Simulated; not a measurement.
# The band structure of Nb₂CS₂

Two layers of Nb₂CS₂, with a = 3.269 Å in the plane. The bands below were calculated with the PBEsol functional and spin–orbit coupling (a plane-wave cutoff of 420 eV and 12 × 12 × 1 k-points). Zero is the Fermi level.

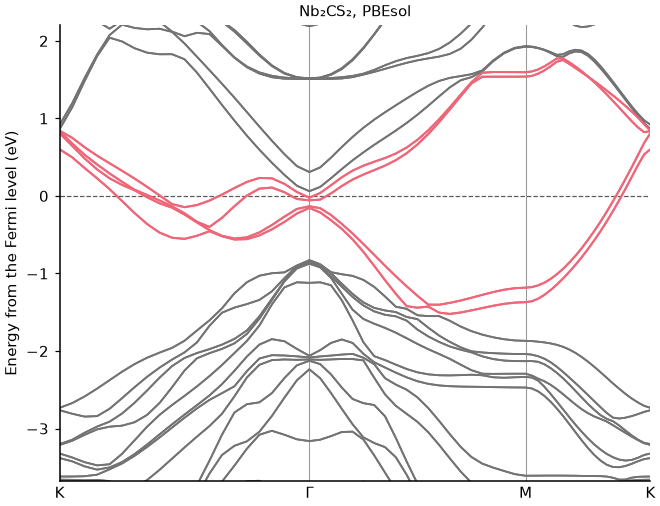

Four bands cross the Fermi level on these lines, each for both spins, so there is no gap. The lowest of them runs from −1.52 eV between M and Γ (about 35 % of the way from M) to 0.60 eV at K. Another, higher up, runs from −1.40 eV between M and Γ (about 40 % of the way from M) to 0.81 eV at K.

Run time: 7.4 min on 2 threads of Arm Neoverse V2, shared host (SCF and bands, PBEsol, spin-orbit, Nb2CS2, 10 atoms, k-mesh 12×12×1, cutoff 420 eV).
